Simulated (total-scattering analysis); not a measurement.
# Amorphous Co₄₁Ni₃₄Cr₂₅: neighbours and angles

400 atoms of amorphous Co₄₁Ni₃₄Cr₂₅ at 300 K were simulated by classical molecular dynamics, 2NN MEAM potential (Wang, Kwon, Kim and Lee, npj Comput. Mater. 9, 60 (2023)). The density is 8.17 g/cm³. All curves are averages over 8.0 ps. How it was made: 400 atoms placed at random at 7.4 g/cm³, melted at 2940 K for 8 ps, cooled at 200 K/ps. So fast a quench leaves no time for crystals.

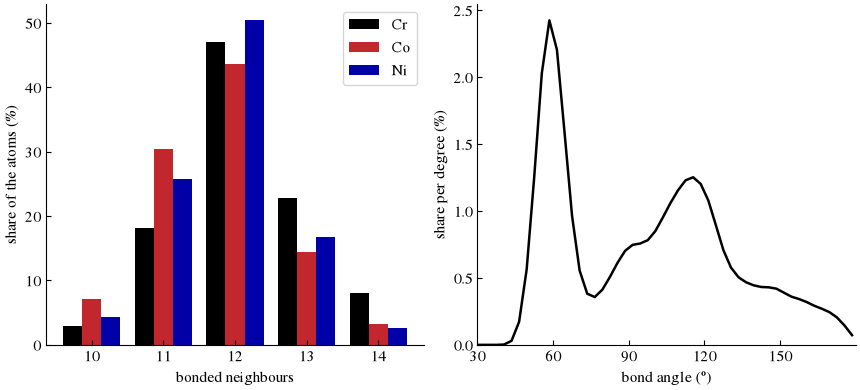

Two atoms count as bonded up to 3.16 Å for Co–Co, 3.14 Å for Co–Ni, 2.98 Å for Cr–Co, 3.08 Å for Ni–Ni and 3.12 Å for Cr–Ni (other pairs have limits of their own), each the first minimum of its pair function. 47 % of the Cr atoms have 12 neighbours (12.18 on average). 44 % of the Co atoms have 12 neighbours (11.75 on average). 50 % of the Ni atoms have 12 neighbours (11.88 on average). The angles between two bonds at an atom cluster around 59° and 115°. An angle near 60° belongs to three atoms that are all neighbours of one another, as in dense packings.

Cost of the run (LAMMPS, dynamics of 31180 steps in all, Cr101Co164Ni135, 400 atoms): 2.3 min of wall time on 1 thread of Intel Xeon 6975P-C (Granite Rapids), shared host.
